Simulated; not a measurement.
# SiH3 (doublet): correlated methods under varied settings at distance H1–H2 along a hydrogen transfer = 0.745 Å

Aim: run SiH3 (doublet) at one geometry under a spread of methods and options, and see what each costs and gives.

Method: the settings change from run to run; program: unnamed code, Gaussian basis.

6 further runs of the same task are left out: 1 for a mislabelled method, 3 that didn't finish, 2 set aside as unsound or not needed.

## Step 1: What is computed

The geometry derives from fragments relaxed apart (PBE0/def2-TZVP) and kept rigid, so it is no stationary point. A hydrogen atom is moved between rigid fragments.

4 atoms, charge 0, spin multiplicity 2.

Atoms are counted from 1 here; the program's logs count them from 0.

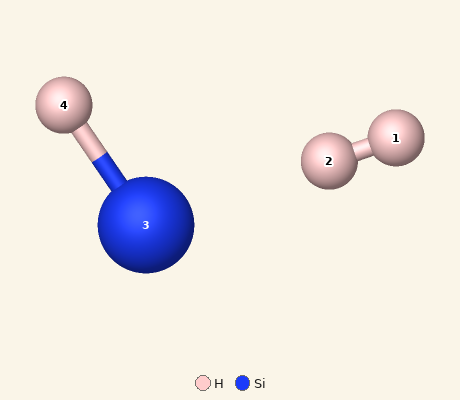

The structure; hydrogen pink, silicon blue; atoms are numbered from 1 in the order of the file.

As a file:

```csv
atom,x (Å),y (Å),z (Å)
H1,-2.6481,0.0479,0.0000
H2,-1.9031,0.0479,0.0000
Si3,0.1439,0.0479,0.0000
H4,0.5404,-1.4316,0.0000
```

## Step 2: MRCISD+Q(3,2)/6-31G

Contents of in.yaml:

```yaml
crystal:
  periodic: [false, false, false]
  atoms:
    - {symbol: H, position_ang: [-2.648061, 0.047936, 0.000000]}
    - {symbol: H, position_ang: [-1.903061, 0.047936, 0.000000]}
    - {symbol: Si, position_ang: [0.143939, 0.047936, 0.000000]}
    - {symbol: H, position_ang: [0.540373, -1.431577, 0.000000]}
basis:
  gaussian: {orbitals: 6-31G}
magnetization: {spin_polarized: false, initial_magnetization: 1}
correlation: {method: fic_mrcisd_q, electrons: outside_noble_gas, active_space: {window: {electrons: 3, orbitals: 2}, states: [{multiplicity: 2, weights: [1, 1]}], root: 1}}
accuracy: high
```

Command:

```bash
> dft run in.yaml --threads 1 --pin off --events-out ev --progress --plain --max-ram 2393MiB
```

The log of the run, shortened:

```text
Functional definition: HF
  name "HF"
  cite "Fock, Z. Phys. 61, 126 (1930) doi:10.1007/BF01340294"
  parent pbe
[...]
397 factors; integrals over basis functions are off by at most 5.2e-9 eV
[...]
mean field -7905.06858939 eV, -290.5059124121 hartree, gradient 9.1e-9 eV, S^2 0.750000; 6 other end points of the search recorded, 0 dependent functions left out
reference -7905.06858939 eV, -290.5059124121 hartree; 9, 8 occupied and 10, 11 virtual orbitals, 397 factors
state -7905.05493388 eV, -290.5054105813 hartree
state -7901.71258635 eV, -290.3825815753 hartree
contracted CI cycle   1: correlation 0.00000000 eV, 0.0000000000 hartree, residual 8.99e0 eV
contracted CI cycle   2: correlation -1.84177233 eV, -0.0676838847 hartree, residual 1.47e0 eV
contracted CI cycle   3: correlation -1.91312681 eV, -0.0703061136 hartree, residual 4.59e-1 eV
contracted CI cycle   4: correlation -1.92065781 eV, -0.0705828725 hartree, residual 1.95e-1 eV
contracted CI cycle   5: correlation -1.92185981 eV, -0.0706270454 hartree, residual 7.20e-2 eV
contracted CI cycle   6: correlation -1.92205333 eV, -0.0706341571 hartree, residual 2.93e-2 eV
contracted CI cycle   7: correlation -1.92208252 eV, -0.0706352299 hartree, residual 1.15e-2 eV
contracted CI cycle   8: correlation -1.92208573 eV, -0.0706353478 hartree, residual 3.33e-3 eV
contracted CI cycle   9: correlation -1.92208601 eV, -0.0706353581 hartree, residual 8.90e-4 eV
[...]
contracted CI cycle  52: correlation -1.98334918 eV, -0.0728867378 hartree, residual 1.44e-6 eV
contracted CI cycle  53: correlation -1.98334918 eV, -0.0728867378 hartree, residual 1.07e-6 eV
contracted CI cycle  54: correlation -1.98334918 eV, -0.0728867378 hartree, residual 1.14e-6 eV
contracted CI cycle  55: correlation -1.98334918 eV, -0.0728867378 hartree, residual 1.95e-5 eV
contracted CI cycle  56: correlation -1.98334918 eV, -0.0728867378 hartree, residual 1.18e-6 eV
contracted CI cycle  57: correlation -1.98334918 eV, -0.0728867378 hartree, residual 4.22e-7 eV
contracted CI cycle  58: correlation -1.98334918 eV, -0.0728867378 hartree, residual 2.36e-7 eV
contracted CI cycle  59: correlation -1.98334918 eV, -0.0728867378 hartree, residual 2.97e-7 eV
contracted CI cycle  60: correlation -1.98334918 eV, -0.0728867378 hartree, residual 1.21e-6 eV
contracted CI cycle  61: correlation -1.98334918 eV, -0.0728867378 hartree, residual 1.93e-7 eV
contracted CI cycle  62: correlation -1.98334918 eV, -0.0728867378 hartree, residual 1.09e-7 eV
contracted CI cycle  63: correlation -1.98334918 eV, -0.0728867378 hartree, residual 7.40e-8 eV
contracted CI cycle  64: correlation -1.98334918 eV, -0.0728867378 hartree, residual 7.26e-8 eV
contracted CI cycle  65: correlation -1.98334918 eV, -0.0728867378 hartree, residual 5.74e-7 eV
contracted CI cycle  66: correlation -1.98334918 eV, -0.0728867378 hartree, residual 5.25e-8 eV
contracted CI cycle  67: correlation -1.98334918 eV, -0.0728867378 hartree, residual 2.61e-8 eV
state -7901.71258635 eV, -290.3825815753 hartree; corrected -7903.86294267 eV, -290.4616057124 hartree
Total energy: -7903.86294267 eV, -290.4616057124 hartree
```

Run time: 1.2 s. Hardware: 1 thread of Intel Xeon Platinum 8259CL at 2.50GHz, shared host.

From the report: 1 determinant; active occupations (of the averaged states) 1.50, 1.50.

## Step 3: CISD/STO-3G

Contents of in.yaml:

```yaml
crystal:
  periodic: [false, false, false]
  atoms:
    - {symbol: H, position_ang: [-2.648061, 0.047936, 0.000000]}
    - {symbol: H, position_ang: [-1.903061, 0.047936, 0.000000]}
    - {symbol: Si, position_ang: [0.143939, 0.047936, 0.000000]}
    - {symbol: H, position_ang: [0.540373, -1.431577, 0.000000]}
basis:
  gaussian: {orbitals: STO-3G}
magnetization: {spin_polarized: false, initial_magnetization: 1}
correlation: {active_space: {ras: {orbitals: [3, 1, 3], electrons: 7, max_holes: 2, max_particles: 2}, fixed_orbitals: true}}
```

Launched as before.

The log of the run:

```text
Functional definition: HF
  name "HF"
  cite "Fock, Z. Phys. 61, 126 (1930) doi:10.1007/BF01340294"
  parent pbe
  exchange = exact_x
  correlation = 0
126 factors; integrals over basis functions are off by at most 3.6e-5 eV
mean field evaluation 1: about -7813.6763 eV, gradient 5.7e0 eV
mean field evaluation 2: about -7813.6899 eV, gradient 5.6e0 eV
mean field evaluation 4: about -7813.9820 eV, gradient 1.6e-1 eV
mean field evaluation 8: about -7813.9820 eV, gradient 4.4e-5 eV
mean field evaluation 16: about -7814.1109 eV, gradient 1.0e0 eV
mean field evaluation 32: about -7814.0488 eV, gradient 8.0e-1 eV
mean field -7814.12201201 eV, -287.1636873392 hartree, gradient 1.6e-6 eV, S^2 0.750000; 6 other end points of the search recorded, 0 dependent functions left out
reference -7814.12201201 eV, -287.1636873392 hartree; 9, 8 occupied and 3, 4 virtual orbitals, 126 factors
state -7815.60188687 eV, -287.2180717372 hartree
Total energy: -7815.60188687 eV, -287.2180717372 hartree
```

Run time: 0.15 s. Hardware: 1 thread of Intel Xeon Platinum 8259CL at 2.50GHz, shared host.

From the report: 181 determinants.

## Step 4: NEVPT4(SD)(1,2)/STO-3G

in.yaml, as its differences from that of step 3:

```diff
@@ -10,2 +10,3 @@
 magnetization: {spin_polarized: false, initial_magnetization: 1}
-correlation: {active_space: {ras: {orbitals: [3, 1, 3], electrons: 7, max_holes: 2, max_particles: 2}, fixed_orbitals: true}}
+correlation: {method: fic_nevpt4_sd, electrons: outside_noble_gas, active_space: {window: {electrons: 1, orbitals: 2}}}
+scf: {lower_state_search: off}
```

Same command.

The log of the run, shortened:

```text
Functional definition: HF
  name "HF"
  cite "Fock, Z. Phys. 61, 126 (1930) doi:10.1007/BF01340294"
  parent pbe
[...]
126 factors; integrals over basis functions are off by at most 3.6e-5 eV
[...]
mean field -7813.98200843 eV, -287.1585423025 hartree, gradient 2.9e-6 eV, S^2 0.750000; 0 other end points of the search recorded, 0 dependent functions left out
reference -7813.98200843 eV, -287.1585423025 hartree; 9, 8 occupied and 3, 4 virtual orbitals, 126 factors
state -7814.12201201 eV, -287.1636873392 hartree
state -7814.12201201 eV, -287.1636873392 hartree; corrected -7815.53461943 eV, -287.2155997044 hartree
WARN: 1 active orbitals are nearly empty or full. The corrections depend on them more than the energy does, and are more stable in an active space without them
Total energy: -7815.53461943 eV, -287.2155997044 hartree
Checks for a lower state left out: stability, starts, cluster_reference, orbital_swaps, neighbouring_geometries, increment
```

Wall time 0.24 s (1 thread of Intel Xeon Platinum 8259CL at 2.50GHz, shared host).

From the report: 1 determinant; active occupations 1.00, 0.00. The report marks this result as in doubt.

## Step 5: CISD/aug-cc-pVDZ

Contents of in.yaml:

```yaml
crystal:
  periodic: [false, false, false]
  atoms:
    - {symbol: H, position_ang: [-2.648061, 0.047936, 0.000000]}
    - {symbol: H, position_ang: [-1.903061, 0.047936, 0.000000]}
    - {symbol: Si, position_ang: [0.143939, 0.047936, 0.000000]}
    - {symbol: H, position_ang: [0.540373, -1.431577, 0.000000]}
basis:
  gaussian: {orbitals: aug-cc-pVDZ}
magnetization: {spin_polarized: false, initial_magnetization: 1}
correlation: {active_space: {ras: {orbitals: [3, 1, 45], electrons: 7, max_holes: 2, max_particles: 2}, fixed_orbitals: true}}
```

Same command.

The log of the run:

```text
Functional definition: HF
  name "HF"
  cite "Fock, Z. Phys. 61, 126 (1930) doi:10.1007/BF01340294"
  parent pbe
  exchange = exact_x
  correlation = 0
529 factors; integrals over basis functions are off by at most 9.2e-4 eV
mean field evaluation 1: about -7905.4836 eV, gradient 8.3e0 eV
mean field evaluation 2: about -7905.4832 eV, gradient 8.3e0 eV
mean field evaluation 4: about -7906.0625 eV, gradient 4.8e-1 eV
mean field evaluation 8: about -7906.0651 eV, gradient 4.4e-4 eV
mean field evaluation 16: about -7905.6335 eV, gradient 9.9e-5 eV
mean field evaluation 32: about -7906.0630 eV, gradient 1.7e-1 eV
mean field -7906.06512186 eV, -290.5425343049 hartree, gradient 2.7e-6 eV, S^2 0.750000; 6 other end points of the search recorded, 0 dependent functions left out
reference -7906.06512186 eV, -290.5425343049 hartree; 9, 8 occupied and 45, 46 virtual orbitals, 529 factors
state -7909.62128977 eV, -290.6732210653 hartree
Total energy: -7909.62128977 eV, -290.6732210653 hartree
```

It took 2.5 s on 1 thread of Intel Xeon Platinum 8259CL at 2.50GHz, shared host.

From the report: 27,724 determinants.

## Step 6: NEVPT2(1,2)/def2-mTZVP

in.yaml, as its differences from that of step 5:

```diff
@@ -8,4 +8,4 @@
 basis:
-  gaussian: {orbitals: aug-cc-pVDZ}
+  gaussian: {orbitals: def2-mTZVP}
 magnetization: {spin_polarized: false, initial_magnetization: 1}
-correlation: {active_space: {ras: {orbitals: [3, 1, 45], electrons: 7, max_holes: 2, max_particles: 2}, fixed_orbitals: true}}
+correlation: {method: sc_nevpt2, electrons: outside_noble_gas, active_space: {window: {electrons: 1, orbitals: 2}}}
```

The command is unchanged.

The log of the run, shortened:

```text
Functional definition: HF
  name "HF"
  cite "Fock, Z. Phys. 61, 126 (1930) doi:10.1007/BF01340294"
  parent pbe
[...]
292 factors; integrals over basis functions are off by at most 1.3e-3 eV
[...]
mean field -7905.99895544 eV, -290.5401027338 hartree, gradient 2.4e-6 eV, S^2 0.750000; 6 other end points of the search recorded, 0 dependent functions left out
reference -7905.99895544 eV, -290.5401027338 hartree; 9, 8 occupied and 22, 23 virtual orbitals, 292 factors
state -7905.99895544 eV, -290.5401027338 hartree
state -7905.99895544 eV, -290.5401027338 hartree; corrected -7908.09876420 eV, -290.6172692826 hartree
WARN: 1 active orbitals are nearly empty or full. The corrections depend on them more than the energy does, and are more stable in an active space without them
Total energy: -7908.09876420 eV, -290.6172692826 hartree
```

Run time: 0.63 s. Hardware: 1 thread of Intel Xeon Platinum 8259CL at 2.50GHz, shared host.

From the report: 1 determinant; active occupations 1.00, 0.00. The report marks this result as in doubt.

## Step 7: CASSCF(5,7)/cc-pVDZ

in.yaml, as its differences from that of step 6:

```diff
@@ -8,4 +8,5 @@
 basis:
-  gaussian: {orbitals: def2-mTZVP}
+  gaussian: {orbitals: cc-pVDZ}
 magnetization: {spin_polarized: false, initial_magnetization: 1}
-correlation: {method: sc_nevpt2, electrons: outside_noble_gas, active_space: {window: {electrons: 1, orbitals: 2}}}
+correlation: {active_space: {window: {electrons: 5, orbitals: 7}}}
+accuracy: high
```

Same command.

The log of the run, shortened:

```text
Functional definition: HF
  name "HF"
  cite "Fock, Z. Phys. 61, 126 (1930) doi:10.1007/BF01340294"
  parent pbe
[...]
633 factors; integrals over basis functions are off by at most 3.6e-9 eV
[...]
mean field -7906.03518572 eV, -290.5414341722 hartree, gradient 3.5e-8 eV, S^2 0.750000; 6 other end points of the search recorded, 0 dependent functions left out
reference -7906.03518572 eV, -290.5414341722 hartree; 9, 8 occupied and 24, 25 virtual orbitals, 633 factors
state -7907.48270342 eV, -290.5946294666 hartree
[...]
Total energy: -7907.48270342 eV, -290.5946294666 hartree
```

It took 11 s on 1 thread of Intel Xeon Platinum 8259CL at 2.50GHz, shared host.

From the report: 735 determinants; active occupations 1.97, 1.92, 0.99, 0.06, 0.02, 0.02, 0.01.

## Step 8: All runs side by side

 † marks a result that the program doubts.

```csv
level,correlated,functions,energy (eV),time
"MRCISD+Q(3,2)/6-31G (excited root 1 of an average)",outside noble gas,19,-7903.8629,1.2 s
CISD/STO-3G,outside noble gas,12,-7815.6019,0.15 s
"NEVPT4(SD)(1,2)/STO-3G †",outside noble gas,12,-7815.5346,0.24 s
CISD/aug-cc-pVDZ,valence,54,-7909.6213,2.5 s
"NEVPT2(1,2)/def2-mTZVP †",outside noble gas,31,-7908.0988,0.63 s
"CASSCF(5,7)/cc-pVDZ",,33,-7907.4827,11 s
```

## Step 9: Results

```
quantity                      value
    runs                          6
quickest        CISD/STO-3G, 0.15 s
 slowest  CASSCF(5,7)/cc-pVDZ, 11 s
```

**Reading.** Total energies in different bases, with other cores or another treatment of relativity can't be set against each other. CASSCF(5,7)/cc-pVDZ took 73 times as long as CISD/STO-3G; the jobs differ in more than the method.
